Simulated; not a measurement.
**AlH4 (doublet): from Hartree-Fock to the top rungs at distance Al1–H4 along a hydrogen transfer = 1.871 Å, cc-pVDZ**

How much of the correlation energy of AlH4 (doublet) does each wave-function method recover here?

Computed with an electronic-structure code, Gaussian basis. Level: cc-pVDZ, core rule «outside noble gas», up to 5 orbitals frozen.

Plan: UHF; CCSD(T) on ROHF; CCSD(T) on UHF; BCCD(T) on ROHF; CISD; CCSDT(Q) on ROHF; CCSDT(Q) on UHF; CCSDTQ on ROHF; CCSDTQ on UHF; CASSCF and MRCISD+Q, 3 electrons in 3 orbitals; CASSCF and NEVPT2, 3 electrons in 3 orbitals; CASSCF and MRCISD+Q, 7 electrons in 8 orbitals; CASSCF and NEVPT2, 7 electrons in 8 orbitals; Full CI.

8 further runs of the same task are left out: 8 for a known fault of the program.

### 1 The system

The geometry derives from fragments relaxed apart (PBE0/def2-TZVP) and kept rigid, so it is no stationary point. A hydrogen atom is moved between rigid fragments.

5 atoms, charge 0, spin multiplicity 2.

Atoms are counted from 1 here; the program's logs count them from 0.

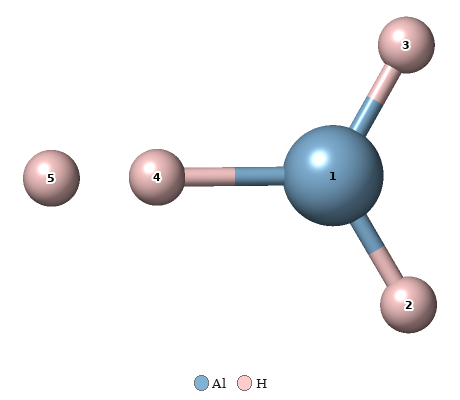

The structure; aluminium light blue, hydrogen pink; atoms are numbered from 1 in the order of the file.

In the tables R marks a restricted open-shell determinant and U an unrestricted one; 'valence' is the active space of 7 electrons in 8 orbitals; 'pair' is the active space of 3 electrons in 3 orbitals; energies count from the table's Hartree-Fock row.

### 2 UHF

Contents of in.yaml:

```yaml
crystal:
  periodic: [false, false, false]
  atoms:
    - {symbol: Al, position_ang: [-0.106671, 0.000000, 0.000000]}
    - {symbol: H, position_ang: [-0.899595, 1.373384, 0.000000]}
    - {symbol: H, position_ang: [-0.899594, -1.373384, 0.000000]}
    - {symbol: H, position_ang: [1.764329, 0.000000, 0.000000]}
    - {symbol: H, position_ang: [2.890329, 0.000000, 0.000000]}
basis:
  gaussian: {orbitals: cc-pVDZ}
magnetization: {spin_polarized: true, initial_magnetization: 1}
hamiltonian: {xc: hf}
output: {orbitals: {seedname: orbitals}}
```

The run is started by

```bash
dft run in.yaml --threads 1 --pin off --events-out ev --progress --plain --max-ram 2816MiB --backend cpu
```

Log:

```text
Functional definition: HF
  name "HF"
  cite "Fock, Z. Phys. 61, 126 (1930) doi:10.1007/BF01340294"
  parent pbe
  exchange = exact_x
  correlation = 0
353 factors; integrals over basis functions are off by at most 1.4e-3 eV
mean field evaluation 1: about -6641.7296 eV, gradient 6.8e0 eV
mean field evaluation 2: about -6641.7464 eV, gradient 6.8e0 eV
mean field evaluation 4: about -6642.5490 eV, gradient 1.3e0 eV
mean field evaluation 8: about -6642.6073 eV, gradient 2.5e-3 eV
mean field -6642.60732982 eV, -244.1113168500 hartree, gradient 1.6e-5 eV, S^2 0.792370; 0 other end points of the search recorded, 0 dependent functions left out
reference -6642.60732982 eV, -244.1113168500 hartree; 9, 8 occupied and 29, 30 virtual orbitals, 353 factors
Total energy: -6642.60732982 eV, -244.1113168500 hartree
```

It took 0.25 s on 1 thread of AMD EPYC 7R13, shared host.

From the report: ⟨S²⟩ of the determinant 0.792 (pure doublet: 0.75).

### 3 CCSD(T) on ROHF

Edit in.yaml of step 2 so:

```diff
@@ -10,4 +10,4 @@
   gaussian: {orbitals: cc-pVDZ}
-magnetization: {spin_polarized: true, initial_magnetization: 1}
-hamiltonian: {xc: hf}
-output: {orbitals: {seedname: orbitals}}
+magnetization: {spin_polarized: false, initial_magnetization: 1}
+correlation: {method: ccsd_t, electrons: outside_noble_gas}
+output: {forces: true}
```

Same command.

Log (excerpt; [...] marks lines left out):

```text
Functional definition: HF
  name "HF"
  cite "Fock, Z. Phys. 61, 126 (1930) doi:10.1007/BF01340294"
  parent pbe
[...]
353 factors; integrals over basis functions are off by at most 1.4e-3 eV
[...]
mean field -6642.37719964 eV, -244.1028597217 hartree, gradient 2.7e-6 eV, S^2 0.750000; 1 other end points of the search recorded, 0 dependent functions left out
determinant -6642.37719964 eV, -244.1028597217 hartree, with singles and doubles -6645.69779381 eV, -244.2248893067 hartree
determinant -6640.23662358 eV, -244.0241950027 hartree, with singles and doubles -6643.90317842 eV, -244.1589384076 hartree
5 core orbitals not correlated: weight in the atoms' cores, before any rotation towards them, 1.000 or more for the frozen orbitals, at most 0.000 for the correlated occupied ones
reference -6642.37719964 eV, -244.1028597217 hartree; 4, 3 occupied and 29, 30 virtual orbitals, 353 factors
second order -2.41884177 eV of doubles, -0.10473186 eV of singles
cycle   1  -3.32074584 eV  change   -1.5e-4 eV  update   4.9e-4
[...]
cycle   8  -3.32097924 eV  change    1.4e-6 eV  update   6.4e-7
perturbative correction -0.04942848 eV, -0.0018164633 hartree
[...]
Total energy: -6645.74760736 eV, -244.2267199210 hartree
Atom 0 at    -0.106671     0.000000     0.000000 Å, force     0.352215     0.000000     0.000000 eV/Å
Atom 1 at    -0.899595     1.373384     0.000000 Å, force    -0.050316     0.109001    -0.000000 eV/Å
Atom 2 at    -0.899594    -1.373384     0.000000 Å, force    -0.050316    -0.109001    -0.000000 eV/Å
Atom 3 at     1.764329     0.000000     0.000000 Å, force     0.948277     0.000000    -0.000000 eV/Å
Atom 4 at     2.890329     0.000000     0.000000 Å, force    -1.199860    -0.000000    -0.000000 eV/Å
Dipole moment:    -0.122352    -0.000000    -0.000000 e Å
```

Run time: 1.5 s. Hardware: 1 thread of AMD EPYC 7R13, shared host.

From the report: correlation -3.3704 eV; T1 0.032; largest double amplitude 0.05.

### 4 CCSD(T) on UHF

Edit in.yaml of step 3 so:

```diff
@@ -10,3 +10,3 @@
   gaussian: {orbitals: cc-pVDZ}
-magnetization: {spin_polarized: false, initial_magnetization: 1}
+magnetization: {spin_polarized: true, initial_magnetization: 1}
 correlation: {method: ccsd_t, electrons: outside_noble_gas}
```

Same command.

Log (excerpt; [...] marks lines left out):

```text
Functional definition: HF
  name "HF"
  cite "Fock, Z. Phys. 61, 126 (1930) doi:10.1007/BF01340294"
  parent pbe
[...]
353 factors; integrals over basis functions are off by at most 1.4e-3 eV
[...]
mean field -6642.60732982 eV, -244.1113168500 hartree, gradient 1.2e-6 eV, S^2 0.792370; 1 other end points of the search recorded, 0 dependent functions left out
determinant -6642.60732982 eV, -244.1113168500 hartree, with singles and doubles -6645.70142010 eV, -244.2250225704 hartree
determinant -6640.34376939 eV, -244.0281325385 hartree, with singles and doubles -6643.90533177 eV, -244.1590175418 hartree
5 core orbitals not correlated: weight in the atoms' cores, before any rotation towards them, 1.000 or more for the frozen orbitals, at most 0.000 for the correlated occupied ones
reference -6642.60732982 eV, -244.1113168500 hartree; 4, 3 occupied and 29, 30 virtual orbitals, 353 factors
second order -2.28977869 eV of doubles, -0.00000000 eV of singles
cycle   1  -3.09425810 eV  change   -1.7e-4 eV  update   7.9e-4
[...]
cycle   8  -3.09469508 eV  change    9.1e-7 eV  update   1.1e-6
perturbative correction -0.04528594 eV, -0.0016642276 hartree
[...]
Total energy: -6645.74731084 eV, -244.2267090240 hartree
Atom 0 at    -0.106671     0.000000     0.000000 Å, force     0.355692     0.000000    -0.000000 eV/Å
Atom 1 at    -0.899595     1.373384     0.000000 Å, force    -0.049975     0.108474    -0.000000 eV/Å
Atom 2 at    -0.899594    -1.373384     0.000000 Å, force    -0.049974    -0.108474    -0.000000 eV/Å
Atom 3 at     1.764329     0.000000     0.000000 Å, force     0.938149     0.000000     0.000000 eV/Å
Atom 4 at     2.890329     0.000000     0.000000 Å, force    -1.193892    -0.000000    -0.000000 eV/Å
Dipole moment:    -0.122480    -0.000000     0.000000 e Å
```

It took 1.3 s on 1 thread of AMD EPYC 7R13, shared host.

From the report: ⟨S²⟩ of the determinant 0.792 (pure doublet: 0.75); correlation -3.1400 eV; T1 0.021; largest double amplitude 0.05.

### 5 BCCD(T) on ROHF

Edit in.yaml of step 4 so:

```diff
@@ -10,4 +10,3 @@
   gaussian: {orbitals: cc-pVDZ}
-magnetization: {spin_polarized: true, initial_magnetization: 1}
-correlation: {method: ccsd_t, electrons: outside_noble_gas}
-output: {forces: true}
+magnetization: {spin_polarized: false, initial_magnetization: 1}
+correlation: {method: bccd_t, electrons: outside_noble_gas}
```

Launched as before.

Log (excerpt; [...] marks lines left out):

```text
Functional definition: HF
  name "HF"
  cite "Fock, Z. Phys. 61, 126 (1930) doi:10.1007/BF01340294"
  parent pbe
[...]
353 factors; integrals over basis functions are off by at most 1.4e-3 eV
[...]
mean field -6642.37719964 eV, -244.1028597217 hartree, gradient 2.7e-6 eV, S^2 0.750000; 1 other end points of the search recorded, 0 dependent functions left out
determinant -6642.37719964 eV, -244.1028597217 hartree, with singles and doubles -6645.69779381 eV, -244.2248893067 hartree
determinant -6640.23662358 eV, -244.0241950027 hartree, with singles and doubles -6643.90317842 eV, -244.1589384076 hartree
5 core orbitals not correlated: weight in the atoms' cores, before any rotation towards them, 1.000 or more for the frozen orbitals, at most 0.000 for the correlated occupied ones
reference -6642.37719964 eV, -244.1028597217 hartree; 4, 3 occupied and 29, 30 virtual orbitals, 353 factors
second order -2.41884177 eV of doubles, -0.10473186 eV of singles
cycle   1  -3.32743034 eV  change   -6.8e-3 eV  update   5.5e-3
[...]
cycle   9  -3.32335995 eV  change   -4.1e-7 eV  update   2.4e-6
perturbative correction -0.04762264 eV, -0.0017500999 hartree
Total energy: -6645.74818224 eV, -244.2267410473 hartree
```

It took 0.88 s on 1 thread of AMD EPYC 7R13, shared host.

From the report: correlation -3.3710 eV; largest double amplitude 0.04.

### 6 CISD

Edit in.yaml of step 5 so:

```diff
@@ -11,2 +11,2 @@
 magnetization: {spin_polarized: false, initial_magnetization: 1}
-correlation: {method: bccd_t, electrons: outside_noble_gas}
+correlation: {active_space: {ras: {orbitals: [3, 1, 29], electrons: 7, max_holes: 2, max_particles: 2}, fixed_orbitals: true}}
```

Launched as before.

Log:

```text
Functional definition: HF
  name "HF"
  cite "Fock, Z. Phys. 61, 126 (1930) doi:10.1007/BF01340294"
  parent pbe
  exchange = exact_x
  correlation = 0
353 factors; integrals over basis functions are off by at most 1.4e-3 eV
mean field evaluation 1: about -6641.7138 eV, gradient 7.7e0 eV
mean field evaluation 2: about -6641.7306 eV, gradient 7.7e0 eV
mean field evaluation 4: about -6642.3434 eV, gradient 8.0e-1 eV
mean field evaluation 8: about -6642.3708 eV, gradient 3.0e-1 eV
mean field evaluation 16: about -6642.3772 eV, gradient 2.7e-6 eV
mean field -6642.37719964 eV, -244.1028597217 hartree, gradient 2.7e-6 eV, S^2 0.750000; 0 other end points of the search recorded, 0 dependent functions left out
reference -6642.37719964 eV, -244.1028597217 hartree; 9, 8 occupied and 29, 30 virtual orbitals, 353 factors
state -6645.54815632 eV, -244.2193902303 hartree
Total energy: -6645.54815632 eV, -244.2193902303 hartree
```

Wall time 0.58 s (1 thread of AMD EPYC 7R13, shared host).

From the report: 6,194 determinants.

### 7 CCSDT(Q) on ROHF

Edit in.yaml of step 6 so:

```diff
@@ -11,2 +11,2 @@
 magnetization: {spin_polarized: false, initial_magnetization: 1}
-correlation: {active_space: {ras: {orbitals: [3, 1, 29], electrons: 7, max_holes: 2, max_particles: 2}, fixed_orbitals: true}}
+correlation: {method: ccsdt_q, electrons: outside_noble_gas}
```

Same command.

Log (excerpt; [...] marks lines left out):

```text
Functional definition: HF
  name "HF"
  cite "Fock, Z. Phys. 61, 126 (1930) doi:10.1007/BF01340294"
  parent pbe
[...]
678 factors; integrals over basis functions are off by at most 2.2e-7 eV
[...]
mean field -6642.37724125 eV, -244.1028612511 hartree, gradient 2.8e-6 eV, S^2 0.750000; 1 other end points of the search recorded, 0 dependent functions left out
determinant -6642.37724125 eV, -244.1028612511 hartree, with singles and doubles -6645.69783590 eV, -244.2248908536 hartree
determinant -6640.23666266 eV, -244.0241964386 hartree, with singles and doubles -6643.90321638 eV, -244.1589398025 hartree
5 core orbitals not correlated: weight in the atoms' cores, before any rotation towards them, 1.000 or more for the frozen orbitals, at most 0.000 for the correlated occupied ones
reference -6642.37724125 eV, -244.1028612511 hartree; 4, 3 occupied and 29, 30 virtual orbitals, 678 factors
second order -2.41889497 eV of doubles, -0.10473245 eV of singles
cycle   1  -3.07022633 eV  change   -5.4e-1 eV  update   6.3e-2
[...]
cycle  15  -3.38750542 eV  change    5.4e-7 eV  update   2.6e-7
perturbative correction -0.00142393 eV, -0.0000523284 hartree
Total energy: -6645.76617060 eV, -244.2274021075 hartree
```

Run time: 4.6 s. Hardware: 1 thread of AMD EPYC 7R13, shared host.

From the report: correlation -3.3889 eV; T1 0.033; largest double amplitude 0.05.

### 8 CCSDT(Q) on UHF

Edit in.yaml of step 7 so:

```diff
@@ -10,3 +10,3 @@
   gaussian: {orbitals: cc-pVDZ}
-magnetization: {spin_polarized: false, initial_magnetization: 1}
+magnetization: {spin_polarized: true, initial_magnetization: 1}
 correlation: {method: ccsdt_q, electrons: outside_noble_gas}
```

Same command.

Log (excerpt; [...] marks lines left out):

```text
Functional definition: HF
  name "HF"
  cite "Fock, Z. Phys. 61, 126 (1930) doi:10.1007/BF01340294"
  parent pbe
[...]
678 factors; integrals over basis functions are off by at most 2.2e-7 eV
[...]
mean field -6642.60737266 eV, -244.1113184244 hartree, gradient 1.3e-6 eV, S^2 0.792370; 1 other end points of the search recorded, 0 dependent functions left out
determinant -6642.60737266 eV, -244.1113184244 hartree, with singles and doubles -6645.70146271 eV, -244.2250241363 hartree
determinant -6640.34380947 eV, -244.0281340112 hartree, with singles and doubles -6643.90536952 eV, -244.1590189292 hartree
5 core orbitals not correlated: weight in the atoms' cores, before any rotation towards them, 1.000 or more for the frozen orbitals, at most 0.000 for the correlated occupied ones
reference -6642.60737266 eV, -244.1113184244 hartree; 4, 3 occupied and 29, 30 virtual orbitals, 678 factors
second order -2.28982838 eV of doubles, -0.00000000 eV of singles
cycle   1  -2.81776911 eV  change   -5.3e-1 eV  update   6.3e-2
[...]
cycle  16  -3.15761011 eV  change    2.1e-7 eV  update   2.3e-7
perturbative correction -0.00133166 eV, -0.0000489376 hartree
Total energy: -6645.76631443 eV, -244.2274073931 hartree
```

It took 4.2 s on 1 thread of AMD EPYC 7R13, shared host.

From the report: ⟨S²⟩ of the determinant 0.792 (pure doublet: 0.75); correlation -3.1589 eV; T1 0.022; largest double amplitude 0.05.

### 9 CCSDTQ on ROHF

Edit in.yaml of step 8 so:

```diff
@@ -10,3 +10,3 @@
   gaussian: {orbitals: cc-pVDZ}
-magnetization: {spin_polarized: true, initial_magnetization: 1}
-correlation: {method: ccsdt_q, electrons: outside_noble_gas}
+magnetization: {spin_polarized: false, initial_magnetization: 1}
+correlation: {method: ccsdtq, electrons: outside_noble_gas}
```

The run is started by

```bash
dft run in.yaml --threads 2 --pin off --events-out ev --progress --plain --max-ram 16896MiB --backend cuda --devices 0, --max-vram 18GiB
```

Log (excerpt; [...] marks lines left out):

```text
Functional definition: HF
  name "HF"
  cite "Fock, Z. Phys. 61, 126 (1930) doi:10.1007/BF01340294"
  parent pbe
[...]
678 factors; integrals over basis functions are off by at most 2.2e-7 eV
[...]
mean field -6642.37724125 eV, -244.1028612511 hartree, gradient 2.8e-6 eV, S^2 0.750000; 1 other end points of the search recorded, 0 dependent functions left out
determinant -6642.37724125 eV, -244.1028612511 hartree, with singles and doubles -6645.69783480 eV, -244.2248908132 hartree
determinant -6640.23666266 eV, -244.0241964386 hartree, with singles and doubles -6643.90321482 eV, -244.1589397454 hartree
5 core orbitals not correlated: weight in the atoms' cores, before any rotation towards them, 1.000 or more for the frozen orbitals, at most 0.000 for the correlated occupied ones
reference -6642.37724125 eV, -244.1028612511 hartree; 4, 3 occupied and 29, 30 virtual orbitals, 678 factors
second order -2.41889497 eV of doubles, -0.10473245 eV of singles
cycle   1  -3.07022747 eV  change   -5.4e-1 eV  update   6.3e-2
[...]
cycle  16  -3.38949972 eV  change    3.0e-7 eV  update   2.3e-7
Total energy: -6645.76674097 eV, -244.2274230683 hartree
```

Wall time 9 s (1 × H100 (card shared with other runs) with 2 threads of AMD EPYC 7R13, shared host); peak host memory 0.86 GiB.

From the report: correlation -3.3895 eV; T1 0.033; largest double amplitude 0.05.

### 10 CCSDTQ on UHF

Edit in.yaml of step 9 so:

```diff
@@ -10,3 +10,3 @@
   gaussian: {orbitals: cc-pVDZ}
-magnetization: {spin_polarized: false, initial_magnetization: 1}
+magnetization: {spin_polarized: true, initial_magnetization: 1}
 correlation: {method: ccsdtq, electrons: outside_noble_gas}
```

The command is unchanged.

Log (excerpt; [...] marks lines left out):

```text
Functional definition: HF
  name "HF"
  cite "Fock, Z. Phys. 61, 126 (1930) doi:10.1007/BF01340294"
  parent pbe
[...]
678 factors; integrals over basis functions are off by at most 2.2e-7 eV
[...]
mean field -6642.60737266 eV, -244.1113184244 hartree, gradient 1.3e-6 eV, S^2 0.792370; 1 other end points of the search recorded, 0 dependent functions left out
determinant -6642.60737266 eV, -244.1113184244 hartree, with singles and doubles -6645.70146155 eV, -244.2250240936 hartree
determinant -6640.34380947 eV, -244.0281340112 hartree, with singles and doubles -6643.90536818 eV, -244.1590188798 hartree
5 core orbitals not correlated: weight in the atoms' cores, before any rotation towards them, 1.000 or more for the frozen orbitals, at most 0.000 for the correlated occupied ones
reference -6642.60737266 eV, -244.1113184244 hartree; 4, 3 occupied and 29, 30 virtual orbitals, 678 factors
second order -2.28982838 eV of doubles, -0.00000000 eV of singles
cycle   1  -2.81777017 eV  change   -5.3e-1 eV  update   6.3e-2
[...]
cycle  16  -3.15950601 eV  change    5.9e-7 eV  update   4.5e-7
Total energy: -6645.76687867 eV, -244.2274281285 hartree
```

It took 9.5 s on 1 × H100 (card shared with other runs) with 2 threads of AMD EPYC 7R13, shared host; peak host memory 0.86 GiB.

From the report: ⟨S²⟩ of the determinant 0.792 (pure doublet: 0.75); correlation -3.1595 eV; T1 0.022; largest double amplitude 0.05.

### 11 CASSCF and MRCISD+Q, 3 electrons in 3 orbitals

Edit in.yaml of step 10 so:

```diff
@@ -10,3 +10,3 @@
   gaussian: {orbitals: cc-pVDZ}
-magnetization: {spin_polarized: true, initial_magnetization: 1}
-correlation: {method: ccsdtq, electrons: outside_noble_gas}
+magnetization: {spin_polarized: false, initial_magnetization: 1}
+correlation: {method: fic_mrcisd_q, electrons: outside_noble_gas, active_space: {window: {electrons: 3, orbitals: 3}}}
```

The run is started by

```bash
dft run in.yaml --threads 1 --pin off --events-out ev --progress --plain --max-ram 2816MiB --backend cpu
```

Log (excerpt; [...] marks lines left out):

```text
Functional definition: HF
  name "HF"
  cite "Fock, Z. Phys. 61, 126 (1930) doi:10.1007/BF01340294"
  parent pbe
[...]
353 factors; integrals over basis functions are off by at most 1.4e-3 eV
[...]
mean field -6642.37719964 eV, -244.1028597217 hartree, gradient 2.7e-6 eV, S^2 0.750000; 0 other end points of the search recorded, 0 dependent functions left out
reference -6642.37719964 eV, -244.1028597217 hartree; 9, 8 occupied and 29, 30 virtual orbitals, 353 factors
state -6643.06530731 eV, -244.1281472123 hartree
contracted CI cycle   1: correlation 0.00000000 eV, 0.0000000000 hartree, residual 1.19e1 eV
contracted CI cycle   2: correlation -2.47312523 eV, -0.0908856758 hartree, residual 1.96e0 eV
contracted CI cycle   3: correlation -2.54773083 eV, -0.0936273810 hartree, residual 5.27e-1 eV
contracted CI cycle   4: correlation -2.55410928 eV, -0.0938617848 hartree, residual 1.80e-1 eV
contracted CI cycle   5: correlation -2.55480882 eV, -0.0938874924 hartree, residual 6.74e-2 eV
contracted CI cycle   6: correlation -2.55490318 eV, -0.0938909603 hartree, residual 2.52e-2 eV
contracted CI cycle   7: correlation -2.55491726 eV, -0.0938914777 hartree, residual 8.94e-3 eV
contracted CI cycle   8: correlation -2.55491888 eV, -0.0938915369 hartree, residual 3.02e-3 eV
contracted CI cycle   9: correlation -2.55491906 eV, -0.0938915437 hartree, residual 9.43e-4 eV
state -6643.06530731 eV, -244.1281472123 hartree; corrected -6645.77483006 eV, -244.2277203369 hartree
Total energy: -6645.77483006 eV, -244.2277203369 hartree
```

Wall time 0.49 s (1 thread of AMD EPYC 7R13, shared host).

From the report: 9 determinants; active occupations 1.96, 1.00, 0.04.

### 12 CASSCF and NEVPT2, 3 electrons in 3 orbitals

Edit in.yaml of step 11 so:

```diff
@@ -11,2 +11,2 @@
 magnetization: {spin_polarized: false, initial_magnetization: 1}
-correlation: {method: fic_mrcisd_q, electrons: outside_noble_gas, active_space: {window: {electrons: 3, orbitals: 3}}}
+correlation: {method: sc_nevpt2, electrons: outside_noble_gas, active_space: {window: {electrons: 3, orbitals: 3}}}
```

Same command.

Log:

```text
Functional definition: HF
  name "HF"
  cite "Fock, Z. Phys. 61, 126 (1930) doi:10.1007/BF01340294"
  parent pbe
  exchange = exact_x
  correlation = 0
353 factors; integrals over basis functions are off by at most 1.4e-3 eV
mean field evaluation 1: about -6641.7138 eV, gradient 7.7e0 eV
mean field evaluation 2: about -6641.7306 eV, gradient 7.7e0 eV
mean field evaluation 4: about -6642.3434 eV, gradient 8.0e-1 eV
mean field evaluation 8: about -6642.3708 eV, gradient 3.0e-1 eV
mean field evaluation 16: about -6642.3772 eV, gradient 2.7e-6 eV
mean field -6642.37719964 eV, -244.1028597217 hartree, gradient 2.7e-6 eV, S^2 0.750000; 0 other end points of the search recorded, 0 dependent functions left out
reference -6642.37719964 eV, -244.1028597217 hartree; 9, 8 occupied and 29, 30 virtual orbitals, 353 factors
state -6643.06530731 eV, -244.1281472123 hartree
state -6643.06530731 eV, -244.1281472123 hartree; corrected -6645.02148202 eV, -244.2000353068 hartree
Total energy: -6645.02148202 eV, -244.2000353068 hartree
```

Wall time 0.36 s (1 thread of AMD EPYC 7R13, shared host).

From the report: 9 determinants; active occupations 1.96, 1.00, 0.04.

(Continued in part 2 of 2.)
